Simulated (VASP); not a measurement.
# VSe2 with PBEsol + U: from relaxation to properties, part 2 of 15

What structure does VSe2 take at this level, and what are its properties? The start is a computed cell from the Materials Project.

VASP 6.6.1, plane waves and PAW; the level of theory is named at each step.

Still holding for the runs below: The k-mesh is coarse for a metal.

So far, largest spin moment in the PAW sphere (μB): step 2 (magnetic order: ferromagnetic) 1.42.

## 3. Magnetic order: antiferromagnetic, q = (0, 0, 1/2)

This step: PBEsol, DFT+U (V d 5 eV), spin-polarised from an antiferromagnetic start; plane waves and PAW (V_sv, Se) (VASP 6.6.1).

System of this step: VSe2. It takes space group P-3m1 (No. 164, trigonal). Conventional cell: a = 3.426 Å, b = 3.426 Å, c = 6.350 Å, α = 90.00°, β = 90.00°, γ = 120.00°. Nearest to V lie 6 Se at 2.50 Å. Nearest to Se lie 3 V at 2.50 Å. Farther neighbours and most contacts between anions are not listed.

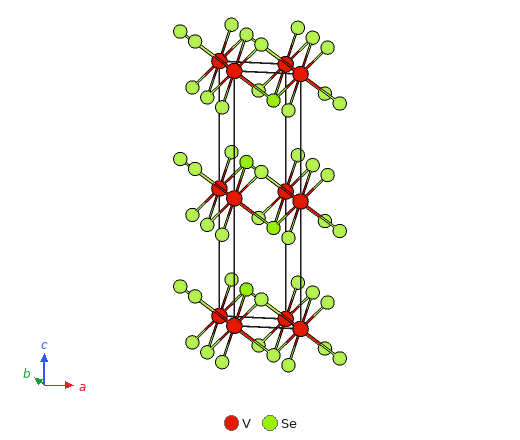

The cell of this step (vanadium red, selenium green). Some periodic images of atoms are drawn too.

Next, a pattern with opposite moments, which needs a doubled cell; q is given in the reciprocal vectors of the primitive cell.

Input file INCAR:

```
SYSTEM = VSe2
PREC = Accurate
ENCUT = 400
EDIFF = 1E-06
NELM = 100
ISMEAR = 0
SIGMA = 0.05
LREAL = .FALSE.
ALGO = Normal
GGA = PS
NBANDS = 34
ISPIN = 2
MAGMOM = 2 -2 0 0 0 0
LDAU = .TRUE.
LDAUTYPE = 2
LDAUL = 2 -1
LDAUU = 5 0
LDAUJ = 0 0
LDAUPRINT = 1
LASPH = .TRUE.
LMAXMIX = 4
LORBIT = 11
LWAVE = .FALSE.
LCHARG = .FALSE.
KPAR = 8
ISIF = 2
```

Input file POSCAR:

```
VSe2
1.0
    3.4263092216      0.0000000000      0.0000000000
   -1.7131546108      2.9672708271      0.0000000000
    0.0000000000      0.0000000000     12.6994155400
V Se
2 4
Direct
    0.0000000000      0.0000000000      0.0000000000
    0.0000000000      0.0000000000      0.5000000000
    0.6666666700      0.3333333300      0.3793645300
    0.6666666700      0.3333333300      0.8793645300
    0.3333333300      0.6666666700      0.1206354700
    0.3333333300      0.6666666700      0.6206354700
```

Input file KPOINTS:

```
Automatic mesh
0
Gamma
8 8 2
0 0 0
```

PAW data sets: V_sv and Se (PBE family, release 64).

Run with:

```console
> mpirun -np 8 vasp_std
```

The program printed:

```text
[banner, memory and clock lines left out]
running    8 mpi-ranks, on    1 nodes
 distrk:  each k-point on    1 cores,    8 groups
 distr:  one band on    1 cores,    1 groups

 POSCAR found type information on POSCAR V Se
 POSCAR found :  2 types and       6 ions
 [... a notice as in an earlier step ...]

 [... a notice as in an earlier step ...]

 LDA part: xc-table for (Slater+PW92), standard interpolation
 POSCAR, INCAR and KPOINTS ok, starting setup
 FFT: planning ... GRIDC
 FFT: planning ... GRID_SOFT
 FFT: planning ... GRID
 WAVECAR not read
 entering main loop
       N       E                     dE             d eps       ncg     rms          rms(c)
DAV:   1     0.430891708495E+03    0.43089E+03   -0.22086E+04  3144   0.115E+03
DAV:   2     0.307231490113E+00   -0.43058E+03   -0.41237E+03  3110   0.348E+02
DAV:   3    -0.354171868630E+02   -0.35724E+02   -0.34354E+02  3526   0.897E+01
DAV:   4    -0.363677504276E+02   -0.95056E+00   -0.94689E+00  3248   0.135E+01
DAV:   5    -0.363787439099E+02   -0.10993E-01   -0.10986E-01  3262   0.167E+00    0.298E+01
DAV:   6    -0.384607647423E+02   -0.20820E+01   -0.63650E+01  3260   0.624E+01    0.363E+01
DAV:   7    -0.312921781017E+02    0.71686E+01   -0.76434E+01  3258   0.717E+01    0.139E+01
DAV:   8    -0.299085508901E+02    0.13836E+01   -0.84712E+00  2978   0.154E+01    0.697E+00
DAV:   9    -0.297424296708E+02    0.16612E+00   -0.18761E+00  2956   0.726E+00    0.273E+00
DAV:  10    -0.298929109648E+02   -0.15048E+00   -0.45423E-01  2850   0.370E+00    0.162E+00
DAV:  11    -0.299795583788E+02   -0.86647E-01   -0.86270E-02  3022   0.226E+00    0.942E-01
DAV:  12    -0.300091439585E+02   -0.29586E-01   -0.26620E-02  3098   0.999E-01    0.685E-01
DAV:  13    -0.300265209620E+02   -0.17377E-01   -0.12826E-02  2994   0.817E-01    0.444E-01
DAV:  14    -0.300356194212E+02   -0.90985E-02   -0.93605E-03  2824   0.579E-01    0.273E-01
DAV:  15    -0.300385456877E+02   -0.29263E-02   -0.38151E-03  3104   0.465E-01    0.111E-01
DAV:  16    -0.300392742054E+02   -0.72852E-03   -0.11369E-03  3056   0.228E-01    0.104E-01
DAV:  17    -0.300393836914E+02   -0.10949E-03   -0.23561E-04  2862   0.144E-01    0.626E-02
DAV:  18    -0.300393634978E+02    0.20194E-04   -0.82828E-05  2950   0.668E-02    0.327E-02
DAV:  19    -0.300393565604E+02    0.69374E-05   -0.35007E-05  3130   0.435E-02    0.122E-02
DAV:  20    -0.300393578282E+02   -0.12678E-05   -0.63030E-06  2536   0.157E-02    0.779E-03
DAV:  21    -0.300393581490E+02   -0.32081E-06   -0.13602E-06  1848   0.763E-03
   1 F= -.30039358E+02 E0= -.30038005E+02  d E =-.270605E-02  mag=    -0.0000
```

Run time: 20 s. Hardware: 8 MPI ranks of Intel Xeon 6975P-C (Granite Rapids), shared host; peak memory 2.7 GiB; 2.6 min of CPU time.

Parts of OUTCAR (step 3):

```text
  LATTYP: Found a hexagonal cell.
 ALAT       =     3.4263092216
 C/A-ratio  =     3.7064417479

The static configuration has the point symmetry D_3d.

 Found     20 irreducible k-points:

   k-points           NKPTS =     20   k-points in BZ     NKDIM =     20   number of bands    NBANDS=     34

   dimension x,y,z NGX =    24 NGY =   24 NGZ =   84
   dimension x,y,z NGXF=    48 NGYF=   48 NGZF=  168

   ENCUT  =  400.0 eV  29.40 Ry    5.42 a.u.   5.59  5.59 20.71*2*pi/ulx,y,z

   NELECT =      50.0000    total number of electrons

atom =   1  type =  1  l = 2

 onsite density matrix

spin component  1

  0.2540 -0.0000  0.0000 -0.0955  0.0000
 -0.0000  0.3815  0.0000  0.0000 -0.0955
  0.0000  0.0000  0.8744 -0.0000 -0.0000
 -0.0955  0.0000 -0.0000  0.3815  0.0000
  0.0000 -0.0955 -0.0000  0.0000  0.2540

spin component  2

  0.1447  0.0000 -0.0000 -0.0959  0.0000
  0.0000  0.2064  0.0000  0.0000 -0.0959
 -0.0000  0.0000  0.0445 -0.0000 -0.0000
 -0.0959  0.0000 -0.0000  0.2064  0.0000
  0.0000 -0.0959 -0.0000  0.0000  0.1447

 occupancies and eigenvectors

  o =  0.0445  v =  0.0000  0.0000  0.0000  0.0000  0.0000  0.0000  0.0000  1.0000  0.0000  0.0000      0.0000  0.0000  0.0000  0.0000  0.0000  0.0000  0.0000  0.0000  0.0000  0.0000
  o =  0.0748  v =  0.0000  0.0000  0.0000  0.0000  0.0000  0.0000 -0.5889  0.0000  0.0000 -0.8082      0.0000  0.0000  0.0000  0.0000  0.0000  0.0000  0.0000  0.0000  0.0000  0.0000
  o =  0.0748  v =  0.0000  0.0000  0.0000  0.0000  0.0000 -0.8082 -0.0000  0.0000 -0.5889 -0.0000      0.0000  0.0000  0.0000  0.0000  0.0000  0.0000  0.0000  0.0000  0.0000  0.0000
  o =  0.2029  v =  0.0000 -0.4715 -0.0000  0.0000 -0.8819  0.0000  0.0000  0.0000  0.0000  0.0000      0.0000  0.0000  0.0000  0.0000  0.0000  0.0000  0.0000  0.0000  0.0000  0.0000
  o =  0.2029  v =  0.8819  0.0000  0.0000  0.4715  0.0000  0.0000  0.0000  0.0000  0.0000  0.0000      0.0000  0.0000  0.0000  0.0000  0.0000  0.0000  0.0000  0.0000  0.0000  0.0000
  o =  0.2763  v =  0.0000  0.0000  0.0000  0.0000  0.0000  0.0000 -0.8082 -0.0000 -0.0000  0.5889      0.0000  0.0000  0.0000  0.0000  0.0000  0.0000  0.0000  0.0000  0.0000  0.0000
  o =  0.2763  v =  0.0000  0.0000  0.0000  0.0000  0.0000 -0.5889 -0.0000 -0.0000  0.8082  0.0000      0.0000  0.0000  0.0000  0.0000  0.0000  0.0000  0.0000  0.0000  0.0000  0.0000
  o =  0.4326  v = -0.0000 -0.8819  0.0000  0.0000  0.4715  0.0000  0.0000  0.0000  0.0000  0.0000      0.0000  0.0000  0.0000  0.0000  0.0000  0.0000  0.0000  0.0000  0.0000  0.0000
  o =  0.4326  v =  0.4715 -0.0000  0.0000 -0.8819  0.0000  0.0000  0.0000  0.0000  0.0000  0.0000      0.0000  0.0000  0.0000  0.0000  0.0000  0.0000  0.0000  0.0000  0.0000  0.0000
  o =  0.8744  v = -0.0000 -0.0000 -1.0000  0.0000  0.0000  0.0000  0.0000  0.0000  0.0000  0.0000      0.0000  0.0000  0.0000  0.0000  0.0000  0.0000  0.0000  0.0000  0.0000  0.0000

atom =   2  type =  1  l = 2

 onsite density matrix

spin component  1

spin component  2

  0.2540 -0.0000  0.0000 -0.0955  0.0000
 -0.0000  0.3815  0.0000 -0.0000 -0.0955
  0.0000  0.0000  0.8744 -0.0000 -0.0000
 -0.0955 -0.0000 -0.0000  0.3815  0.0000
  0.0000 -0.0955 -0.0000  0.0000  0.2540

 occupancies and eigenvectors

  o =  0.0445  v = -0.0000 -0.0000 -1.0000 -0.0000 -0.0000  0.0000  0.0000  0.0000  0.0000  0.0000      0.0000  0.0000  0.0000  0.0000  0.0000  0.0000  0.0000  0.0000  0.0000  0.0000
  o =  0.0748  v = -0.0000  0.5889 -0.0000 -0.0000  0.8082  0.0000  0.0000  0.0000  0.0000  0.0000      0.0000  0.0000  0.0000  0.0000  0.0000  0.0000  0.0000  0.0000  0.0000  0.0000
  o =  0.0748  v = -0.8082 -0.0000  0.0000 -0.5889 -0.0000  0.0000  0.0000  0.0000  0.0000  0.0000      0.0000  0.0000  0.0000  0.0000  0.0000  0.0000  0.0000  0.0000  0.0000  0.0000
  o =  0.2029  v =  0.0000  0.0000  0.0000  0.0000  0.0000  0.0000 -0.4715 -0.0000  0.0000 -0.8819      0.0000  0.0000  0.0000  0.0000  0.0000  0.0000  0.0000  0.0000  0.0000  0.0000
  o =  0.2029  v =  0.0000  0.0000  0.0000  0.0000  0.0000  0.8819  0.0000  0.0000  0.4715  0.0000      0.0000  0.0000  0.0000  0.0000  0.0000  0.0000  0.0000  0.0000  0.0000  0.0000
  o =  0.2763  v =  0.0000 -0.8082 -0.0000 -0.0000  0.5889  0.0000  0.0000  0.0000  0.0000  0.0000      0.0000  0.0000  0.0000  0.0000  0.0000  0.0000  0.0000  0.0000  0.0000  0.0000
  o =  0.2763  v =  0.5889  0.0000 -0.0000 -0.8082 -0.0000  0.0000  0.0000  0.0000  0.0000  0.0000      0.0000  0.0000  0.0000  0.0000  0.0000  0.0000  0.0000  0.0000  0.0000  0.0000
  o =  0.4326  v =  0.0000  0.0000  0.0000  0.0000  0.0000 -0.0000 -0.8819  0.0000  0.0000  0.4715      0.0000  0.0000  0.0000  0.0000  0.0000  0.0000  0.0000  0.0000  0.0000  0.0000
  o =  0.4326  v =  0.0000  0.0000  0.0000  0.0000  0.0000 -0.4715  0.0000 -0.0000  0.8819 -0.0000      0.0000  0.0000  0.0000  0.0000  0.0000  0.0000  0.0000  0.0000  0.0000  0.0000
  o =  0.8744  v =  0.0000  0.0000  0.0000  0.0000  0.0000 -0.0000 -0.0000 -1.0000 -0.0000  0.0000      0.0000  0.0000  0.0000  0.0000  0.0000  0.0000  0.0000  0.0000  0.0000  0.0000

 E-fermi :   4.8376

 spin component 1
 k-point     1 :       0.0000    0.0000    0.0000
  band No.  band energies     occupation
    ...
     19       2.5819      1.00000
     20       2.6061      1.00000
     21       4.1480      1.00000
     22       4.4489      1.00000
     23       4.4489      1.00000
     24       5.1204      0.00000
     25       5.1204      0.00000
     26       5.3394      0.00000
     27       5.3394      0.00000
     28       6.0789      0.00000
    ...

 k-point     2 :       0.1250    0.0000    0.0000
  band No.  band energies     occupation
    ...
     21       3.6779      1.00000
     22       3.7711      1.00000
     23       4.0329      1.00000
     24       4.2712      1.00000
     25       4.5486      1.00000
     26       5.1581      0.00000
     27       5.6102      0.00000
     28       6.1784      0.00000
     29       6.5475      0.00000
     30       6.7480      0.00000
    ...

 k-point     3 :       0.2500    0.0000    0.0000
  band No.  band energies     occupation
    ...
     21       2.9099      1.00000
     22       3.0929      1.00000
     23       3.5720      1.00000
     24       3.6820      1.00000
     25       3.8459      1.00000
     26       4.9921      0.00001
     27       5.6259      0.00000
     28       5.8227      0.00000
     29       6.2546      0.00000
     30       6.7963      0.00000
    ...

 k-point     4 :       0.3750    0.0000    0.0000
  band No.  band energies     occupation
    ...
     21       2.5294      1.00000
     22       2.6587      1.00000
     23       2.9796      1.00000
     24       3.3854      1.00000
     25       3.5196      1.00000
     26       4.8577      0.28481
     27       5.3039      0.00000
     28       5.5519      0.00000
     29       6.7223      0.00000
     30       6.7608      0.00000
    ...

  Total        2.0598216      2.0598216      0.5196973      0.0000000      0.0000000      0.0000000
  in kB       25.5606984     25.5606984      6.4490180      0.0000000      0.0000000      0.0000000
  external PRESSURE =      19.1901383 kB  Pullay stress =       0.0000000 kB

  energy-cutoff  :      400.00
  volume of cell :      129.11
      direct lattice vectors                 reciprocal lattice vectors
     3.426309222  0.000000000  0.000000000     0.291859238  0.168505010  0.000000000
    -1.713154611  2.967270827  0.000000000     0.000000000  0.337010020  0.000000000
     0.000000000  0.000000000 12.699415540     0.000000000  0.000000000  0.078743781

 POSITION                                       TOTAL-FORCE (eV/Angst)
 -----------------------------------------------------------------------------------
      0.00000      0.00000      0.00000         0.000000     -0.000000      0.000000
      0.00000      0.00000      6.34971         0.000000     -0.000000      0.000000
      1.71315      0.98909      4.81771         0.000000      0.000000     -0.163637
      1.71315      0.98909     11.16742         0.000000      0.000000     -0.163637
     -0.00000      1.97818      1.53200        -0.000000      0.000000      0.163637
     -0.00000      1.97818      7.88171        -0.000000     -0.000000      0.163637
 -----------------------------------------------------------------------------------
    total drift:                                0.000000      0.000000      0.000000

  FREE ENERGIE OF THE ION-ELECTRON SYSTEM (eV)
  ---------------------------------------------------
  free  energy   TOTEN  =       -30.0393581490 eV

  energy  without entropy=      -30.0366520999  energy(sigma->0) =      -30.03800512

 total charge
# of ion       s       p       d       tot
------------------------------------------
    1        2.256   6.230   2.867  11.353
    2        2.256   6.230   2.867  11.353
    3        1.477   2.349   0.041   3.868
    4        1.477   2.349   0.041   3.868
    5        1.477   2.349   0.041   3.868
    6        1.477   2.349   0.041   3.868
--------------------------------------------------
tot         10.422  21.857   5.897  38.176

 magnetization (x)
# of ion       s       p       d       tot
------------------------------------------
    1        0.019   0.010   1.393   1.422
    2       -0.019  -0.010  -1.393  -1.422
    3        0.004   0.159  -0.005   0.159
    4       -0.004  -0.159   0.005  -0.159
    5       -0.004  -0.159   0.005  -0.159
    6        0.004   0.159  -0.005   0.159
--------------------------------------------------
tot          0.000   0.000   0.000   0.000

[... 1 part as in an earlier step ...]

[... 6 further parts left out ...]
```

Numbers from this step:

```yaml
electrons: 50
bands: 34
irreducible_k_points: 20
free_energy_toten: -30.04 eV
energy_at_zero_smearing: -30.04 eV
fermi_energy: 4.838 eV
pressure: 1.919 GPa
```

Spin moment in the PAW sphere by atom:

```csv
atom,spin moment in the PAW sphere (μB)
V1,1.42
V2,-1.42
Se3,0.16
Se4,-0.16
Se5,-0.16
Se6,0.16
```

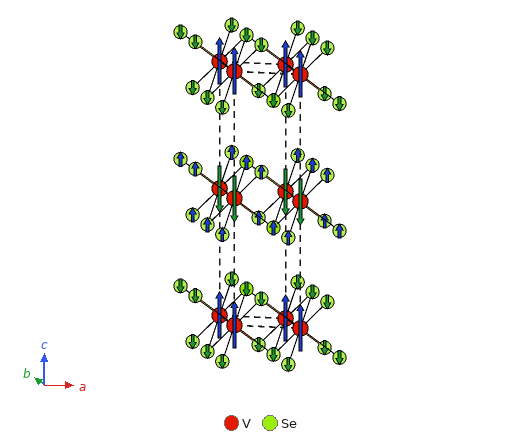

Spin moment in the PAW sphere as arrows, the longest 1.42 μB. Up and down stand for the sign. Arrows give size and sign along the axis of quantisation, drawn up and down the page. Each arrow also spans its atom, so small moments look longer than they are. The two directions have two colours. Some periodic images of atoms are drawn too.

Force by atom:

```csv
atom,x (eV/Å),y (eV/Å),z (eV/Å),size
V1,0.000,0.000,0.000,0.000
V2,0.000,0.000,0.000,0.000
Se3,0.000,0.000,-0.164,0.164
Se4,0.000,0.000,-0.164,0.164
Se5,0.000,0.000,0.164,0.164
Se6,0.000,0.000,0.164,0.164
```

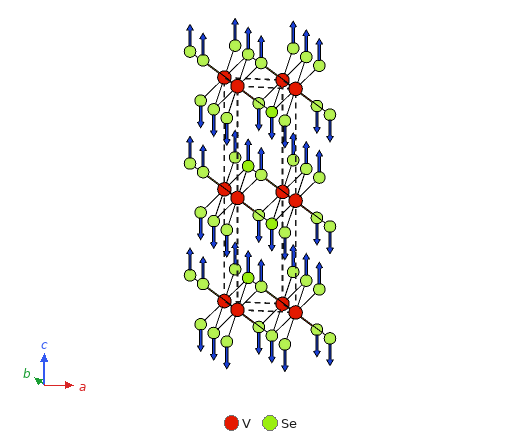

Force as arrows, the longest 0.164 eV/Å. Some periodic images of atoms are drawn too.

The energy lies +0.5 meV an atom from the first pattern. The run ends antiferromagnetic with a largest moment of 1.42 μB, and the mesh shows no gap.

(Part 2 of 15 ends here.)

[Lines on the potential files, build, host, timing and source positions are cut from VASP's logs without a mark.]

[Logs are printed without paths, hosts, clocks, repeated set-up lines and the standing remarks that a program may print on its own settings, such as how far it seeks lower states.]

[Hosts, paths, dates, database ids (printed as entryN), source tags and the programs' standing remarks are cut or masked in the printed files.]

[A measured line is paired with the nearest computed mode of its activity, which favours agreement.]

[In band tables of VASP the shares of atoms and orbitals are scaled to a sum of 1 inside the atoms' spheres.]
